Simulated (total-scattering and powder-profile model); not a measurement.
# How small crystallites broaden the lines of Cs₃O

Cs₃O in the hexagonal space group P6₃/mcm; a = 8.780 Å and c = 7.520 Å. The lines were simulated for Cu Kα₁ and Kα₂ radiation with everything equal but the crystallites: large ones, ones of 20 nm and 12 nm, and ones with a microstrain of 0.2 %. The left panel shows the shape that the simulation gives one line, without its neighbours; the right one shows the widths of all lines. All widths are those of the Kα₁ line alone; the Kα₂ line beside it widens the peak that is measured.

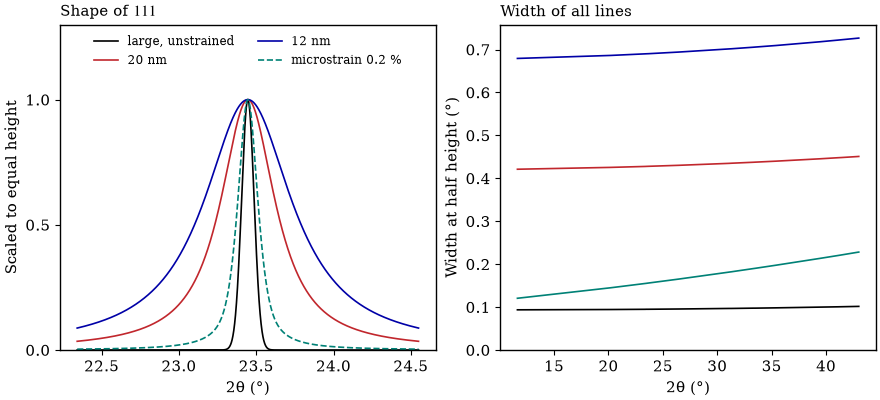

(111) at 23.4° is 0.095° wide for large, unstrained crystallites, which is the instrument's share, and 0.690° for crystallites of 12 nm. Scherrer's formula D = 0.9λ/(β cos θ), with the difference of 0.595° as β, gives 13.6 nm against the 12 nm put in; the two widths don't simply add, since the instrument's part is Gaussian and that of the size Lorentzian. Microstrain, a spread of the lattice constants, broadens lines by 4ε tan θ and so acts most at high angles (0.120° to 0.228° wide over this range at 0.2 %), while the size broadens them by 1/cos θ, nearly evenly at low angles. That difference tells the two apart.
